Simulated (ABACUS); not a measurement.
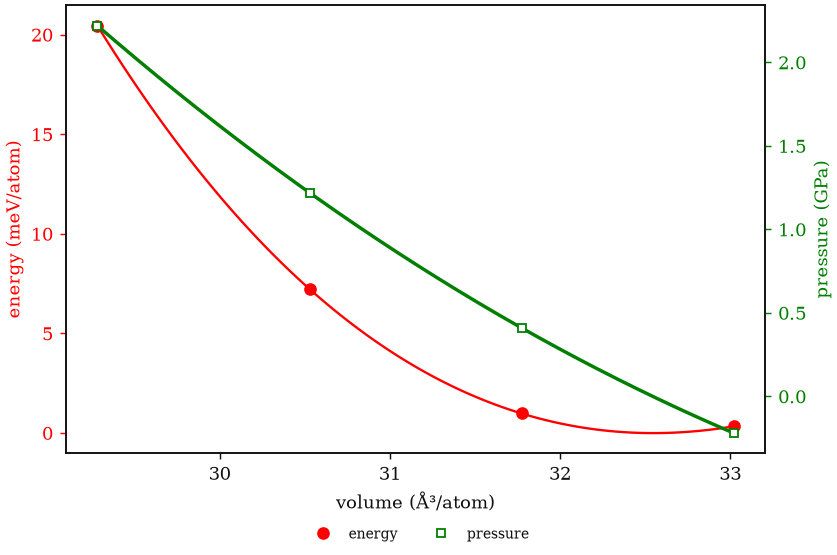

The plot gives the computed energy and pressure against volume for KCl, space group Fm-3m (No. 225).

Structure:
```yaml
crystal:
  lattice:
    - [0.00000, 3.14647, 3.14647]
    - [3.14647, 0.00000, 3.14647]
    - [3.14647, 3.14647, 0.00000]
  atoms:
    - { symbol: K, position: [0.00000, 0.00000, 0.00000] }
    - { symbol: Cl, position: [0.50000, 0.50000, 0.50000] }
```

Method: DFT in plane waves or numerical atomic orbitals with pseudopotentials, no spin polarisation; energies at scaled volumes of the given cell, shape and fractions fixed, counted from the fit's minimum, third-order Birch-Murnaghan fit (ABACUS 3.10.1). Level: PBE.

- k mesh: 6×6×6
- occupations: Fermi–Dirac
- smearing width: 0.05 eV
- potentials: SPMS ONCV 1.0 PBE
- wave cutoff: 1361 eV
- density cutoff: 5442 eV
- program settings: basis TZDP

Question: What equilibrium volume and bulk modulus follow from the curve?

Answer: A third-order Birch–Murnaghan fit gives V0 = 32.55 Å³/atom, B0 = 16.4 GPa and B′ = 4.6.

Question: What does the pressure do across the range?

Answer: It falls from 2.22 GPa at volume 29.28 Å³/atom to −0.22 GPa at 33.02 Å³/atom, and changes sign near 32.6 Å³/atom.

Limits of the calculation: home made orbitals.

Cost: 5 timed runs behind this (PBE equation of state; inputs of 2 atoms) took 12 to 50 s of wall time each (median 13 s), on 4 MPI ranks of AMD EPYC 9R14 (Zen 4). Launch command: `OMP_NUM_THREADS=1 mpirun -np 4 abacus > log`. The hosts were shared, so the times are rough.
